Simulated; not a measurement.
## Run report: Mo17S36 (charge −2), single-point calculation (part 1 of 3)

- system: Mo17S36 (defect cell, 53 atoms in the cell, total charge −2)
- method: DFT PBE, scalar-relativistic, plane waves, PAW, spin-polarised

The structure derives from a Materials Project entry. Figures and captions count atoms from 1; the log counts them from 0 in places.

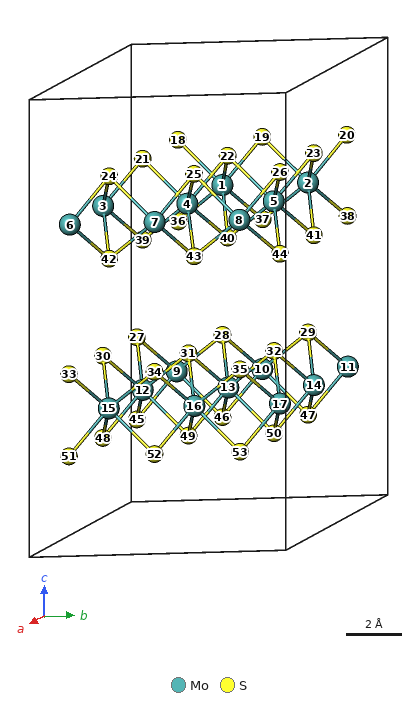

Figure 1. The structure as given in the input (ball-and-stick view of the cell of the calculation, with the vacuum cut short, seen slightly off an axis; atoms are numbered from 1 in the order of the input). An atom can appear more than once, as a periodic image. Near neighbours in the periodic cell (some may lie outside the picture): Mo has 6 S at 2.36 to 2.43 Å; S has 2 Mo at 2.36 to 2.38 Å; S has 3 Mo at 2.40 to 2.43 Å.

## Input file
```yaml
crystal:
  lattice:
    - [9.553624, 0.0, 0.0]
    - [-4.776812, 8.273681, 0.0]
    - [0.0, 0.0, 21.670535]
  atoms:
    - { symbol: Mo, position: [0.218019834, 0.4422477425, 0.1670855145] }
    - { symbol: Mo, position: [0.2210555299, 0.7771753482, 0.1676990972], spin: 0.12 }
    - { symbol: Mo, position: [0.5551329116, 0.1115543689, 0.1674355428], spin: 0.13 }
    - { symbol: Mo, position: [0.555763196, 0.4396761863, 0.1672717976], spin: 0.07 }
    - { symbol: Mo, position: [0.5561301816, 0.7764440275, 0.1674112906] }
    - { symbol: Mo, position: [0.8905001411, 0.1147929515, 0.1672653595] }
    - { symbol: Mo, position: [0.8881659035, 0.4441554714, 0.167419482] }
    - { symbol: Mo, position: [0.8927647909, 0.7764805742, 0.167517905], spin: 0.07 }
    - { symbol: Mo, position: [0.1109048465, 0.22178895, 0.8327205166] }
    - { symbol: Mo, position: [0.1108846039, 0.5550547716, 0.8327110676] }
    - { symbol: Mo, position: [0.1108627758, 0.8883726181, 0.8327186108] }
    - { symbol: Mo, position: [0.4443015996, 0.2218229408, 0.8327193699] }
    - { symbol: Mo, position: [0.4442672045, 0.5550815904, 0.8327250319] }
    - { symbol: Mo, position: [0.4442676945, 0.888403871, 0.8327260415] }
    - { symbol: Mo, position: [0.7775657192, 0.2217698088, 0.8327093067] }
    - { symbol: Mo, position: [0.7775301518, 0.5550590293, 0.8327070507] }
    - { symbol: Mo, position: [0.7775317777, 0.8883748654, 0.8327230192] }
    - { symbol: S, position: [0.1070935071, 0.2249247578, 0.2384353441], spin: 0.16 }
    - { symbol: S, position: [0.1092978003, 0.5544993326, 0.2396739681] }
    - { symbol: S, position: [0.1092195844, 0.8837804234, 0.2391528493], spin: 0.16 }
    - { symbol: S, position: [0.446215721, 0.2220333063, 0.238242558], spin: 0.14 }
    - { symbol: S, position: [0.4424527395, 0.5515976057, 0.2390141167] }
    - { symbol: S, position: [0.4445158082, 0.8881558262, 0.2395984736] }
    - { symbol: S, position: [0.77730922, 0.2230453724, 0.2396028289] }
    - { symbol: S, position: [0.7777070644, 0.5539841219, 0.2397319039] }
    - { symbol: S, position: [0.7807803637, 0.889957223, 0.2391200255] }
    - { symbol: S, position: [0.2220325067, 0.1106475844, 0.9048110449] }
    - { symbol: S, position: [0.2220381456, 0.4439993455, 0.9048360266] }
    - { symbol: S, position: [0.2220054136, 0.7772821285, 0.9048271059] }
    - { symbol: S, position: [0.5553554804, 0.1106548282, 0.9048303834] }
    - { symbol: S, position: [0.5553719108, 0.4439936499, 0.904850537] }
    - { symbol: S, position: [0.5553422108, 0.7772743661, 0.9048478397] }
    - { symbol: S, position: [0.8886612407, 0.110633952, 0.9048213578] }
    - { symbol: S, position: [0.8886607014, 0.4439859205, 0.9048177338] }
    - { symbol: S, position: [0.8886452008, 0.77725724, 0.904833467] }
    - { symbol: S, position: [0.1064245682, 0.2264767867, 0.0952439877], spin: 0.16 }
    - { symbol: S, position: [0.1093490306, 0.5558755109, 0.0951643143] }
    - { symbol: S, position: [0.1106300967, 0.8871925946, 0.0971085638], spin: 0.14 }
    - { symbol: S, position: [0.446582046, 0.2225044038, 0.0963136171], spin: 0.14 }
    - { symbol: S, position: [0.4428840255, 0.5521618935, 0.095512339] }
    - { symbol: S, position: [0.4441118669, 0.8882037573, 0.0954643027] }
    - { symbol: S, position: [0.7770091762, 0.2231546845, 0.0950854412] }
    - { symbol: S, position: [0.7782203419, 0.5546135411, 0.0951749063] }
    - { symbol: S, position: [0.7807897285, 0.8898307191, 0.0956846017] }
    - { symbol: S, position: [0.2220327812, 0.1106510345, 0.7606206803] }
    - { symbol: S, position: [0.2220671871, 0.4440128047, 0.7606021306] }
    - { symbol: S, position: [0.2220419916, 0.7772976135, 0.7606103169] }
    - { symbol: S, position: [0.5553363737, 0.1106195111, 0.7606054877] }
    - { symbol: S, position: [0.5553479051, 0.4440057026, 0.760583057] }
    - { symbol: S, position: [0.5553353507, 0.7772741268, 0.7605978524] }
    - { symbol: S, position: [0.8886522563, 0.1106083039, 0.7606116806] }
    - { symbol: S, position: [0.8886691554, 0.4439824301, 0.760589141] }
    - { symbol: S, position: [0.8886334392, 0.7772785756, 0.7605976523] }
magnetization:
  spin_polarized: true
total_charge: -2
basis:
  ecutwfc: 420
  fft_grid_basis: typed
kpoints:
  mp_grid: { grid: [3, 3, 1] }
hamiltonian:
  xc: pbe
  pseudopotentials: { kind: paw }
scf:
  occupations: { method: gaussian, width: 0.05 }
output:
  forces: true
  stress: false
  eigenvalues: true
  bader: true
  write_density: true
  volumetric_format: npy
  populations: true
```

Hardware: 8 threads of Arm Neoverse N1, 98 GiB of memory available, shared host.

Launch command:
```bash
dft run input.yaml --threads 8 --pin off --max-ram 16384MiB --backend cpu --events-out ev --progress --plain --runs-dir out
```

## Output
```
Engine: dft, aarch64-unknown-linux-gnu
Pseudopotentials: kind: paw
Pseudopotential: Mo, paw, valence charge 14, recommended cutoff 420 eV (normal), Mo.paw
Pseudopotential: S, paw, valence charge 6, recommended cutoff 420 eV (normal), S.paw
Functional definition: PBE
  parameter kappa = 0.804
  parameter beta = 0.06672455060314922
  exchange = pbe_x(kappa = kappa, mu = beta*pi^2/3)
  correlation = pbe_c(beta = beta)
Crystal: 53 atoms, lattice volume = 1712.918 Å³
Basis set: ecut = 420 eV, 33385 PW (Γ), exchange–correlation on 128×128×300 points (8 copies of the dense FFT grid, shifted against one another)
Bands: 282, of which v1, the nominal top of the filled ones, is band 228 counted from 1 (227 counted from 0)
Symmetry: 1 space group operations
Space group: P1 (ITA 1), of the structure as read, at distance tolerance 1.2e-4 Å
Magnetic group: BNS 1.1 (UNI 1), of the structure as read, at distance tolerance 1.2e-4 Å
k-points: 5 of 9 (time reversal used)
Non-local potential: Mo, projectors of the file, l = 0: 3, l = 1: 2, l = 2: 2, l = 3: 1
Non-local potential: S, projectors of the file, l = 0: 2, l = 1: 2, l = 2: 2
PAW form: soft (Blöchl's): semilocal exchange-correlation on the pseudo side does not see the compensation charge
PAW one-centre angular grid: Mo, 590 points (default); XC on 64 Gauss nodes
PAW one-centre angular grid: S, 110 points (default); XC on 64 Gauss nodes
Starting moments: Σ|m| = 1.29 μB on 10 of 53 sites
Initial wavefunctions: pseudopotential atomic-orbital guess
Functional: x = pbe(κ = 0.804, μ = 0.2195149727645171), c = pbe(β = 0.06672455060314922)
SCF iter   1: F=—  HF=-116789.244161 eV  |F-HF|=—  |Δ(HF+E_count)|=         —  Δρ=3.68e-2 (↑3.68e-2 ↓3.68e-2)  dr2=1.92e2  dr2_m=2.69e-2  M=0.112 μB ∫|m|=0.210 μB  β_m=0.30  ethr=3.10e-3  ⟨swp⟩=8.2  Hψ=12531  notcnv=0  defer=4
Mixer restart at iter 1: flushing history
preconditioner: auto → LDOS  [metal: Δε(μ)=0.030 eV  Ē_g=8.504 eV  σ=0.050 eV  W_gap=0.32  n_scr=308 (ndim 8)  ℏωp=16.0 eV  f_vac=0.396  D(μ)=8.75/eV (n_scr^D=36)]
spin=Collinear: LDOS preconditioning applied to the charge; magnetization (m = ρ↑ − ρ↓) channel mixes plain (no charge-response kernel on spin).
SCF iter   2: F=—  HF=-116767.185820 eV  |F-HF|=—  |Δ(HF+E_count)|=    2.21e1  Δρ=1.86e-2 (↑1.86e-2 ↓1.85e-2)  dr2=7.00e1  dr2_m=9.02e-3  M=0.294 μB ∫|m|=0.353 μB  β_m=0.27  ethr=3.10e-3  ⟨swp⟩=4.0  Hψ=6906  notcnv=0  defer=456
SCF iter   3: F=—  HF=-116759.703513 eV  |F-HF|=—  |Δ(HF+E_count)|=    7.48e0  Δρ=1.14e-2 (↑1.14e-2 ↓1.14e-2)  dr2=1.33e1  dr2_m=7.23e-3  M=0.275 μB ∫|m|=0.316 μB  β_m=0.34  ethr=3.10e-3  ⟨swp⟩=4.3  Hψ=4788  notcnv=0  defer=408
SCF iter   4: F=—  HF=-116759.923880 eV  |F-HF|=—  |Δ(HF+E_count)|=   2.20e-1  Δρ=7.83e-3 (↑7.61e-3 ↓7.83e-3)  dr2=3.57e1  dr2_m=2.11e-2  M=0.832 μB ∫|m|=0.965 μB  β_m=0.26  ethr=2.91e-3  ⟨swp⟩=3.5  Hψ=3929  notcnv=0  defer=408  recentre
SCF iter   5: F=—  HF=-116759.019028 eV  |F-HF|=—  |Δ(HF+E_count)|=   9.05e-1  Δρ=4.83e-3 (↑4.75e-3 ↓4.83e-3)  dr2=1.27e0  dr2_m=1.66e-3  M=0.508 μB ∫|m|=0.534 μB  β_m=0.42  ethr=2.91e-3  ⟨swp⟩=2.4  Hψ=3409  notcnv=0  defer=390
SCF iter   6: F=—  HF=-116759.063847 eV  |F-HF|=—  |Δ(HF+E_count)|=   4.48e-2  Δρ=2.29e-3 (↑2.24e-3 ↓2.29e-3)  dr2=5.64e-1  dr2_m=1.01e-3  M=0.438 μB ∫|m|=0.472 μB  β_m=0.44  ethr=2.78e-4  ⟨swp⟩=2.0  Hψ=4050  notcnv=0  defer=390
SCF iter   7: F=—  HF=-116759.066604 eV  |F-HF|=—  |Δ(HF+E_count)|=   2.76e-3  Δρ=1.21e-3 (↑1.16e-3 ↓1.21e-3)  dr2=5.92e-1  dr2_m=5.86e-4  M=0.475 μB ∫|m|=0.547 μB  β_m=0.35  ethr=1.24e-4  ⟨swp⟩=3.0  Hψ=4227  notcnv=0  defer=390
SCF iter   8: F=—  HF=-116759.035796 eV  |F-HF|=—  |Δ(HF+E_count)|=   3.08e-2  Δρ=5.26e-4 (↑5.26e-4 ↓4.87e-4)  dr2=3.60e-2  dr2_m=5.41e-4  M=0.485 μB ∫|m|=0.548 μB  β_m=0.46  ethr=1.24e-4  ⟨swp⟩=2.4  Hψ=3302  notcnv=0  defer=384
SCF iter   9: F=—  HF=-116759.038451 eV  |F-HF|=—  |Δ(HF+E_count)|=   2.66e-3  Δρ=2.80e-4 (↑2.80e-4 ↓2.36e-4)  dr2=5.87e-3  dr2_m=3.33e-4  M=0.531 μB ∫|m|=0.589 μB  β_m=0.57  ethr=7.90e-6  ⟨swp⟩=2.0  Hψ=4010  notcnv=0  defer=384
SCF iter  10: F=—  HF=-116759.039174 eV  |F-HF|=—  |Δ(HF+E_count)|=   7.23e-4  Δρ=1.91e-4 (↑1.91e-4 ↓1.37e-4)  dr2=1.67e-3  dr2_m=3.15e-4  M=0.605 μB ∫|m|=0.664 μB  β_m=0.66  ethr=1.29e-6  ⟨swp⟩=2.0  Hψ=4338  notcnv=0  defer=384
SCF iter  11: F=—  HF=-116759.039672 eV  |F-HF|=—  |Δ(HF+E_count)|=   4.97e-4  Δρ=1.85e-4 (↑1.85e-4 ↓1.57e-4)  dr2=7.02e-4  dr2_m=4.09e-4  M=0.697 μB ∫|m|=0.761 μB  β_m=0.83  ethr=3.65e-7  ⟨swp⟩=2.0  Hψ=4173  notcnv=0  defer=384
SCF iter  12: F=—  HF=-116759.040675 eV  |F-HF|=—  |Δ(HF+E_count)|=   1.00e-3  Δρ=2.18e-4 (↑2.18e-4 ↓2.05e-4)  dr2=1.43e-3  dr2_m=6.10e-4  M=0.871 μB ∫|m|=0.947 μB  β_m=0.92  ethr=1.54e-7  ⟨swp⟩=2.5  Hψ=5014  notcnv=0  defer=384
SCF iter  13: F=—  HF=-116759.041845 eV  |F-HF|=—  |Δ(HF+E_count)|=   1.17e-3  Δρ=2.47e-4 (↑2.47e-4 ↓2.39e-4)  dr2=1.61e-3  dr2_m=7.98e-4  M=1.070 μB ∫|m|=1.161 μB  β_m=0.55  ethr=1.54e-7  ⟨swp⟩=2.8  Hψ=5048  notcnv=0  defer=384
SCF iter  14: F=-116759.042349 eV  HF=-116759.043376 eV  |F-HF|=1.03e-3  |Δ(HF+E_count)|=   1.53e-3  Δρ=2.56e-4 (↑2.56e-4 ↓2.52e-4)  dr2=1.47e-3  dr2_m=8.71e-4  M=1.303 μB ∫|m|=1.411 μB  β_m=0.39  ethr=1.54e-7  ⟨swp⟩=3.0  Hψ=5828  notcnv=0  defer=384
SCF iter  15: F=-116759.044545 eV  HF=-116759.045142 eV  |F-HF|=5.97e-4  |Δ(HF+E_count)|=   1.77e-3  Δρ=2.54e-4 (↑2.54e-4 ↓2.36e-4)  dr2=1.13e-3  dr2_m=7.86e-4  M=1.595 μB ∫|m|=1.725 μB  β_m=0.70  ethr=1.54e-7  ⟨swp⟩=3.0  Hψ=6318  notcnv=0  defer=384
SCF iter  16: F=-116759.043443 eV  HF=-116759.043708 eV  |F-HF|=2.65e-4  |Δ(HF+E_count)|=   1.43e-3  Δρ=2.58e-4 (↑2.58e-4 ↓2.33e-4)  dr2=5.75e-4  dr2_m=8.89e-4  M=1.374 μB ∫|m|=1.489 μB  β_m=0.61  ethr=1.54e-7  ⟨swp⟩=3.0  Hψ=5144  notcnv=0  defer=384
SCF iter  17: F=-116759.046059 eV  HF=-116759.046224 eV  |F-HF|=1.65e-4  |Δ(HF+E_count)|=   2.52e-3  Δρ=1.92e-4 (↑1.92e-4 ↓1.66e-4)  dr2=4.61e-4  dr2_m=4.21e-4  M=1.778 μB ∫|m|=1.925 μB  β_m=0.58  ethr=1.26e-7  ⟨swp⟩=3.5  Hψ=6344  notcnv=0  defer=384
SCF iter  18: F=-116759.046851 eV  HF=-116759.047024 eV  |F-HF|=1.74e-4  |Δ(HF+E_count)|=   8.00e-4  Δρ=8.60e-5 (↑8.60e-5 ↓6.75e-5)  dr2=2.74e-4  dr2_m=6.53e-5  M=1.964 μB ∫|m|=2.133 μB  β_m=0.67  ethr=1.01e-7  ⟨swp⟩=3.0  Hψ=6320  notcnv=0  defer=384
SCF iter  19: F=-116759.045743 eV  HF=-116759.046432 eV  |F-HF|=6.88e-4  |Δ(HF+E_count)|=   5.93e-4  Δρ=3.15e-4 (↑3.15e-4 ↓2.87e-4)  dr2=9.48e-4  dr2_m=1.34e-3  M=2.181 μB ∫|m|=2.400 μB  β_m=0.67  ethr=6.01e-8  ⟨swp⟩=3.9  Hψ=6792  notcnv=0  defer=384  recentre
SCF iter  20: F=-116759.046875 eV  HF=-116759.046979 eV  |F-HF|=1.04e-4  |Δ(HF+E_count)|=   5.47e-4  Δρ=1.05e-4 (↑1.05e-4 ↓8.98e-5)  dr2=1.68e-4  dr2_m=1.31e-4  M=1.939 μB ∫|m|=2.105 μB  β_m=0.67  ethr=6.01e-8  ⟨swp⟩=4.0  Hψ=7950  notcnv=0  defer=384
SCF iter  21: F=-116759.047075 eV  HF=-116759.047119 eV  |F-HF|=4.43e-5  |Δ(HF+E_count)|=   1.40e-4  Δρ=5.26e-5 (↑5.26e-5 ↓4.24e-5)  dr2=5.85e-5  dr2_m=3.07e-5  M=1.996 μB ∫|m|=2.171 μB  β_m=0.61  ethr=3.69e-8  ⟨swp⟩=2.8  Hψ=5626  notcnv=0  defer=384
SCF iter  22: F=-116759.047111 eV  HF=-116759.047136 eV  |F-HF|=2.41e-5  |Δ(HF+E_count)|=   1.63e-5  Δρ=3.94e-5 (↑3.94e-5 ↓3.23e-5)  dr2=2.97e-5  dr2_m=1.81e-5  M=2.008 μB ∫|m|=2.185 μB  β_m=0.56  ethr=1.28e-8  ⟨swp⟩=2.0  Hψ=4142  notcnv=0  defer=384
SCF iter  23: F=-116759.047129 eV  HF=-116759.047141 eV  |F-HF|=1.21e-5  |Δ(HF+E_count)|=   5.77e-6  Δρ=2.98e-5 (↑2.98e-5 ↓2.50e-5)  dr2=1.54e-5  dr2_m=1.07e-5  M=2.015 μB ∫|m|=2.193 μB  β_m=0.47  ethr=6.52e-9  ⟨swp⟩=2.0  Hψ=4114  notcnv=0  defer=384
SCF iter  24: F=-116759.047146 eV  HF=-116759.047149 eV  |F-HF|=2.77e-6  |Δ(HF+E_count)|=   7.22e-6  Δρ=1.42e-5 (↑1.42e-5 ↓1.17e-5)  dr2=3.71e-6  dr2_m=2.37e-6  M=2.026 μB ∫|m|=2.208 μB  β_m=0.45  ethr=3.38e-9  ⟨swp⟩=2.5  Hψ=4850  notcnv=0  defer=384
SCF iter  25: F=-116759.047151 eV  HF=-116759.047151 eV  |F-HF|=1.94e-8  |Δ(HF+E_count)|=   2.07e-6  Δρ=1.82e-6 (↑1.82e-6 ↓1.67e-6)  dr2=1.48e-7  dr2_m=3.08e-8  M=2.036 μB ∫|m|=2.219 μB  β_m=0.55  ethr=8.14e-10  ⟨swp⟩=3.0  Hψ=6311  notcnv=0  defer=384
SCF iter  26: F=-116759.047151 eV  HF=-116759.047151 eV  |F-HF|=4.92e-8  |Δ(HF+E_count)|=   6.56e-8  Δρ=7.75e-7 (↑7.44e-7 ↓7.75e-7)  dr2=4.40e-8  dr2_m=4.90e-9  M=2.036 μB ∫|m|=2.219 μB  β_m=0.64  ethr=3.25e-11  ⟨swp⟩=2.1  Hψ=4840  notcnv=0  defer=384
SCF iter  27: F=-116759.047151 eV  HF=-116759.047151 eV  |F-HF|=3.21e-8  |Δ(HF+E_count)|=   1.42e-7  Δρ=4.04e-7 (↑4.04e-7 ↓3.17e-7)  dr2=1.20e-8  dr2_m=8.74e-10  M=2.036 μB ∫|m|=2.219 μB  β_m=0.67  ethr=9.64e-12  ⟨swp⟩=3.1  Hψ=4838  notcnv=0  defer=384
SCF iter  28: F=-116759.047151 eV  HF=-116759.047151 eV  |F-HF|=1.43e-8  |Δ(HF+E_count)|=   9.46e-9  Δρ=1.63e-7 (↑1.43e-7 ↓1.63e-7)  dr2=2.34e-9  dr2_m=1.99e-10  M=2.037 μB ∫|m|=2.220 μB  ethr=2.63e-12  ⟨swp⟩=11.5  Hψ=14277  notcnv=0
SCF 1 converged in 28 iterations: F = -116759.047151 eV  dr2 = 2.34e-9
  greatest PAW one-centre occupation: 0.998 electrons in one spin orbital (limit 2), on the Mo atom at site 0 (counted from 0), in its partial waves of l = 0
```

The run behind this (53 atoms in its input) took 14 min on 8 threads of Arm Neoverse N1. The machine was shared, and the program was a development build.
